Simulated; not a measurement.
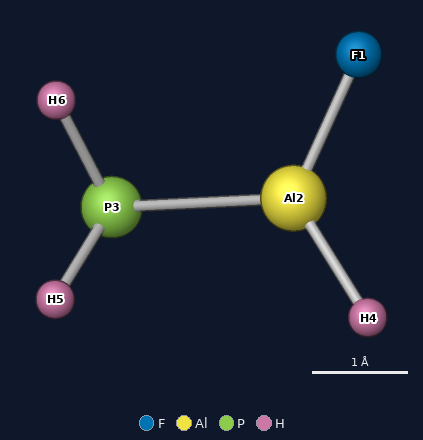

**Figure 1.** The starting structure (ball-and-stick view, seen at a tilt; atoms are numbered from 1 in the order of the input). Sticks mark near contacts. Bond lengths as drawn: Al–F 1.68 Å, Al–H 1.59 Å, Al–P 2.33 Å and H–P 1.44 Å.

Run report: AlPH3F, geometry relaxation

System: AlPH3F.
Method: RKS PBE0-D4/def2-TZVP.

The geometry: PBE-D4/def2-SVP start. Figures and captions count atoms from 1; the log counts them from 0 in places.

**Input file**
```yaml
crystal:
  periodic: [false, false, false]
  atoms:
    - {symbol: F, position_ang: [-1.570190, -1.296628, 0.946855]}
    - {symbol: Al, position_ang: [-0.476782, -0.792516, -0.229675]}
    - {symbol: P, position_ang: [1.271721, 0.599736, 0.444545]}
    - {symbol: H, position_ang: [-0.676963, -1.392725, -1.693313]}
    - {symbol: H, position_ang: [1.117459, 1.404602, -0.743080]}
    - {symbol: H, position_ang: [0.376755, 1.413531, 1.228568]}
basis:
  gaussian: {orbitals: def2-TZVP}
hamiltonian: {xc: pbe0, dispersion: d4}
relax: {f_tol: 0.005, max_steps: 150}
```

Hardware: 2 threads of Intel Xeon @ 2.60GHz, 23 GiB of memory available, shared host.

Command:
```bash
dft run in.yaml --threads 2 --pin off --events-out ev --progress --plain --max-ram 4352MiB
```

**What the program printed**
```
Functional definition: PBE0
  name "PBE0"
  cite "Adamo & Barone, J. Chem. Phys. 110, 6158 (1999) doi:10.1063/1.478522"
  cite "Perdew, Burke & Ernzerhof, Phys. Rev. Lett. 77, 3865 (1996) doi:10.1103/PhysRevLett.77.3865"
  parent pbe
  parameter a = 0.25
  parameter kappa = 0.804
  parameter beta = 0.06672455060314922
  exchange = (1 - a)*pbe_x(kappa = kappa, mu = beta*pi^2/3) + a*exact_x
  correlation = pbe_c(beta = beta)
849 factors; their error is unknown
mean field evaluation 1: about -18643.4095 eV, gradient 3.9e1 eV
mean field evaluation 2: about -18638.8567 eV, gradient 7.0e1 eV
mean field evaluation 4: about -18645.9042 eV, gradient 1.6e0 eV
mean field evaluation 8: about -18645.9108 eV, gradient 1.5e-2 eV
mean field evaluation 16: about -18645.9425 eV, gradient 3.1e-5 eV
mean field -18645.94250062 eV, -685.2257482241 hartree, gradient 3.1e-5 eV, S^2 0.000000; 0 other end points of the search recorded, 0 dependent functions left out
the calculation of the forces begins
reference -18645.94253145 eV, -685.2257493571 hartree; 20, 20 occupied and 103, 103 virtual orbitals, 849 factors
relax step   1: F+E_penalty+E_count = -18646.02530275 eV  Δ(F+E_penalty+E_count) = +0.000e0 eV  max|allowed force component| = 5.784e-1 eV/Å  Δτ_max = 0.0000 Å  (25 SCF iters, accepted)
these checks for a lower state are left out or cut short: starts, cluster_reference, orbital_swaps, neighbouring_geometries, increment
849 factors; their error is unknown
mean field -18645.96244558 eV, -685.2264811877 hartree, gradient 2.0e-5 eV, S^2 0.000000; 0 other end points of the search recorded, 0 dependent functions left out
the calculation of the forces begins
reference -18645.96247632 eV, -685.2264823176 hartree; 20, 20 occupied and 103, 103 virtual orbitals, 849 factors
relax step   2: F+E_penalty+E_count = -18646.04568982 eV  Δ(F+E_penalty+E_count) = -2.039e-2 eV  max|allowed force component| = 3.640e-1 eV/Å  Δτ_max = 0.0261 Å  (27 SCF iters, accepted)
these checks for a lower state are left out or cut short: starts, cluster_reference, orbital_swaps, neighbouring_geometries, increment
849 factors; their error is unknown
mean field -18645.96814357 eV, -685.2266905849 hartree, gradient 2.2e-5 eV, S^2 0.000000; 0 other end points of the search recorded, 0 dependent functions left out
the calculation of the forces begins
reference -18645.96817430 eV, -685.2266917145 hartree; 20, 20 occupied and 103, 103 virtual orbitals, 849 factors
relax step   3: F+E_penalty+E_count = -18646.05149874 eV  Δ(F+E_penalty+E_count) = -5.809e-3 eV  max|allowed force component| = 5.087e-2 eV/Å  Δτ_max = 0.0163 Å  (27 SCF iters, accepted)
these checks for a lower state are left out or cut short: starts, cluster_reference, orbital_swaps, neighbouring_geometries, increment
849 factors; their error is unknown
mean field evaluation 32: about -18645.9350 eV, gradient 1.8e-3 eV
mean field -18645.96837039 eV, -685.2266989204 hartree, gradient 2.1e-5 eV, S^2 0.000000; 0 other end points of the search recorded, 0 dependent functions left out
the calculation of the forces begins
reference -18645.96840114 eV, -685.2267000507 hartree; 20, 20 occupied and 103, 103 virtual orbitals, 849 factors
relax step   4: F+E_penalty+E_count = -18646.05174270 eV  Δ(F+E_penalty+E_count) = -2.440e-4 eV  max|allowed force component| = 3.313e-2 eV/Å  Δτ_max = 0.0133 Å  (26 SCF iters, accepted)
these checks for a lower state are left out or cut short: starts, cluster_reference, orbital_swaps, neighbouring_geometries, increment
849 factors; their error is unknown
mean field -18645.96862417 eV, -685.2267082468 hartree, gradient 2.1e-5 eV, S^2 0.000000; 0 other end points of the search recorded, 0 dependent functions left out
the calculation of the forces begins
reference -18645.96865492 eV, -685.2267093770 hartree; 20, 20 occupied and 103, 103 virtual orbitals, 849 factors
relax step   5: F+E_penalty+E_count = -18646.05197598 eV  Δ(F+E_penalty+E_count) = -2.333e-4 eV  max|allowed force component| = 5.514e-3 eV/Å  Δτ_max = 0.0055 Å  (27 SCF iters, accepted)
these checks for a lower state are left out or cut short: starts, cluster_reference, orbital_swaps, neighbouring_geometries, increment
849 factors; their error is unknown
mean field -18645.96866029 eV, -685.2267095741 hartree, gradient 2.1e-5 eV, S^2 0.000000; 0 other end points of the search recorded, 0 dependent functions left out
the calculation of the forces begins
reference -18645.96869105 eV, -685.2267107046 hartree; 20, 20 occupied and 103, 103 virtual orbitals, 849 factors
relax step   6: F+E_penalty+E_count = -18646.05200361 eV  Δ(F+E_penalty+E_count) = -2.762e-5 eV  max|allowed force component| = 5.812e-3 eV/Å  Δτ_max = 0.0059 Å  (28 SCF iters, accepted)
these checks for a lower state are left out or cut short: starts, cluster_reference, orbital_swaps, neighbouring_geometries, increment
849 factors; their error is unknown
mean field -18645.96867249 eV, -685.2267100227 hartree, gradient 2.5e-5 eV, S^2 0.000000; 0 other end points of the search recorded, 0 dependent functions left out
the calculation of the forces begins
reference -18645.96870326 eV, -685.2267111534 hartree; 20, 20 occupied and 103, 103 virtual orbitals, 849 factors
relax step   7: F+E_penalty+E_count = -18646.05202382 eV  Δ(F+E_penalty+E_count) = -2.022e-5 eV  max|allowed force component| = 1.560e-3 eV/Å  Δτ_max = 0.0048 Å  (22 SCF iters, accepted)
849 factors; their error is unknown
mean field evaluation 64: about -18645.9349 eV, gradient 3.2e-1 eV
```

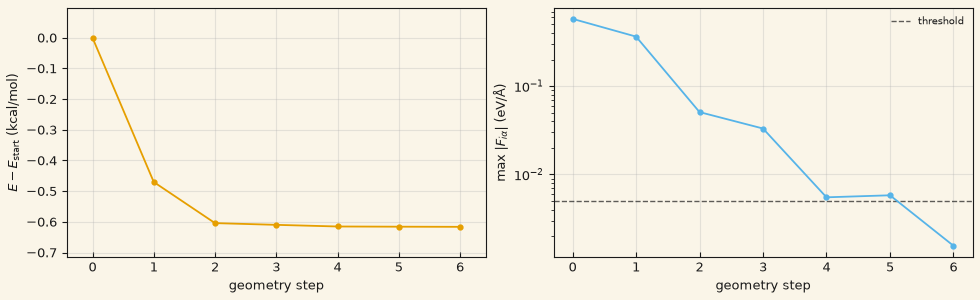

**Figure 2.** Progress of the relaxation, step by step (the first geometry is step 0 here and step 1 in the log).

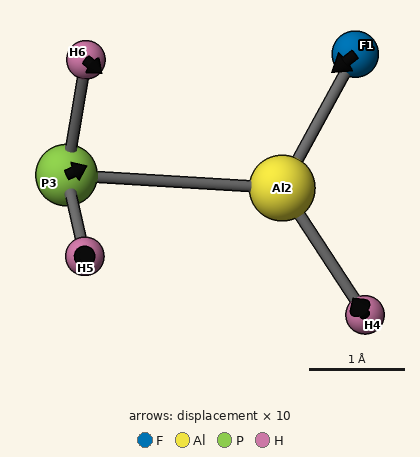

**Figure 3.** The starting structure with the displacements as black arrows, magnified 10 times (ball-and-stick view, seen at a tilt). The two geometries are laid on each other by the best rigid fit. The largest move after the best rigid fit is that of F1, 0.033 Å. Largest moves by element: F 0.033 Å, H 0.030 Å, P 0.025 Å, Al 0.007 Å. Among the contacts that change: F1–Al2 1.683 → 1.651 Å, Al2–P3 2.335 → 2.314 Å, P3–H5 1.443 → 1.422 Å, Al2–H4 1.595 → 1.578 Å. Over 6 geometry steps the energy falls by 0.62 kcal/mol. The largest force component goes from 0.58 to 0.0016 eV/Å. (Atoms are counted from 1 in the order of the input.)

```
mean field -18645.96867250 eV, -685.2267100227 hartree, gradient 2.6e-5 eV, S^2 0.000000; 1 other end points of the search recorded, 0 dependent functions left out
the calculation of the forces begins
reference -18645.96870326 eV, -685.2267111534 hartree; 20, 20 occupied and 103, 103 virtual orbitals, 849 factors
Total energy: -18646.05205459 eV, -685.2297742582 hartree
Atom 0 at    -1.538455    -1.294297     0.938669 Å, force    -0.000209    -0.000351     0.000847 eV/Å
Atom 1 at    -0.479445    -0.790567    -0.223911 Å, force     0.000698    -0.000166     0.000176 eV/Å
Atom 2 at     1.247196     0.596294     0.445253 Å, force    -0.001560    -0.001216    -0.000534 eV/Å
Atom 3 at    -0.678858    -1.366517    -1.679058 Å, force     0.000286     0.000706    -0.000082 eV/Å
Atom 4 at     1.125754     1.381103    -0.734839 Å, force     0.000468     0.000650     0.000867 eV/Å
Atom 5 at     0.365808     1.409984     1.207786 Å, force     0.000317     0.000377    -0.001274 eV/Å
Dipole moment:     0.089860     0.171368    -0.215282 e Å
```

**Trajectory as extended XYZ (Å, eV, eV/Å), 7 frames, from step=1 to step=7**
```
6
Properties=species:S:1:pos:R:3:forces:R:3 step=1 energy=-18646.02530
F    -1.5702   -1.2966    0.9469    0.5549   0.2652  -0.5784
Al   -0.4768   -0.7925   -0.2297   -0.4149  -0.2310   0.4291
P     1.2717    0.5997    0.4445   -0.4584   0.3167  -0.1679
H    -0.6770   -1.3927   -1.6933    0.0325   0.1002   0.2110
H     1.1175    1.4046   -0.7431    0.0467  -0.2239   0.3158
H     0.3768    1.4135    1.2286    0.2392  -0.2272  -0.2096
6
Properties=species:S:1:pos:R:3:forces:R:3 step=2 energy=-18646.04569
F    -1.5528   -1.2774    0.9440    0.3332   0.1424  -0.3640
Al   -0.4697   -0.7906   -0.2310   -0.3234  -0.1399   0.3575
P     1.2592    0.5951    0.4414   -0.1302   0.1410  -0.0572
H    -0.6718   -1.3793   -1.6824    0.0067   0.0117   0.0256
H     1.1083    1.3911   -0.7365    0.0294  -0.0743   0.1072
H     0.3688    1.3971    1.2184    0.0843  -0.0809  -0.0691
6
Properties=species:S:1:pos:R:3:forces:R:3 step=3 energy=-18646.05150
F    -1.5444   -1.2891    0.9364    0.0293   0.0274  -0.0153
Al   -0.4796   -0.7847   -0.2226   -0.0185  -0.0509   0.0185
P     1.2516    0.5967    0.4385    0.0081  -0.0175   0.0198
H    -0.6730   -1.3715   -1.6721   -0.0093  -0.0012  -0.0307
H     1.1217    1.3888   -0.7351   -0.0087   0.0063  -0.0093
H     0.3657    1.3959    1.2089   -0.0009   0.0358   0.0171
6
Properties=species:S:1:pos:R:3:forces:R:3 step=4 energy=-18646.05174
F    -1.5415   -1.2799    0.9346   -0.0223  -0.0240   0.0250
Al   -0.4749   -0.7949   -0.2273   -0.0059   0.0331  -0.0102
P     1.2479    0.5959    0.4418    0.0211   0.0003  -0.0010
H    -0.6769   -1.3774   -1.6792    0.0111  -0.0037  -0.0021
H     1.1148    1.3875   -0.7319    0.0064   0.0037  -0.0112
H     0.3727    1.4048    1.2159   -0.0104  -0.0094  -0.0004
6
Properties=species:S:1:pos:R:3:forces:R:3 step=5 energy=-18646.05198
F    -1.5424   -1.2851    0.9361    0.0022  -0.0006   0.0015
Al   -0.4779   -0.7906   -0.2256   -0.0055  -0.0024   0.0024
P     1.2493    0.5963    0.4410    0.0004  -0.0027   0.0025
H    -0.6755   -1.3750   -1.6774    0.0022   0.0018  -0.0035
H     1.1186    1.3877   -0.7336    0.0009   0.0011  -0.0025
H     0.3699    1.4027    1.2133   -0.0001   0.0028  -0.0004
6
Properties=species:S:1:pos:R:3:forces:R:3 step=6 energy=-18646.05200
F    -1.5409   -1.2907    0.9367    0.0016   0.0007   0.0038
Al   -0.4786   -0.7905   -0.2244   -0.0058  -0.0042  -0.0027
P     1.2483    0.5964    0.4433    0.0024  -0.0026   0.0006
H    -0.6776   -1.3708   -1.6780    0.0032   0.0029  -0.0009
H     1.1222    1.3843   -0.7341    0.0011   0.0008  -0.0025
H     0.3685    1.4072    1.2104   -0.0025   0.0024   0.0018
6
Properties=species:S:1:pos:R:3:forces:R:3 step=7 energy=-18646.05202
F    -1.5385   -1.2943    0.9387   -0.0002  -0.0004   0.0008
Al   -0.4794   -0.7906   -0.2239    0.0007  -0.0002   0.0002
P     1.2472    0.5963    0.4453   -0.0016  -0.0012  -0.0005
H    -0.6789   -1.3665   -1.6791    0.0003   0.0007  -0.0001
H     1.1258    1.3811   -0.7348    0.0005   0.0006   0.0009
H     0.3658    1.4100    1.2078    0.0003   0.0004  -0.0013
```

**Results in brief**

```tsv
quantity	value
outcome	converged
total energy	−18646.0521 eV
mean-field energy	−18645.9687 eV
dispersion energy	−0.0834 eV
SCF solution under orbital rotations	stable
largest force (length of the vector) at the end	0.002 eV/Å
dipole moment	1.39 D
wall time	11 s (CPU time 20 s)
peak memory	0.22 GiB
```
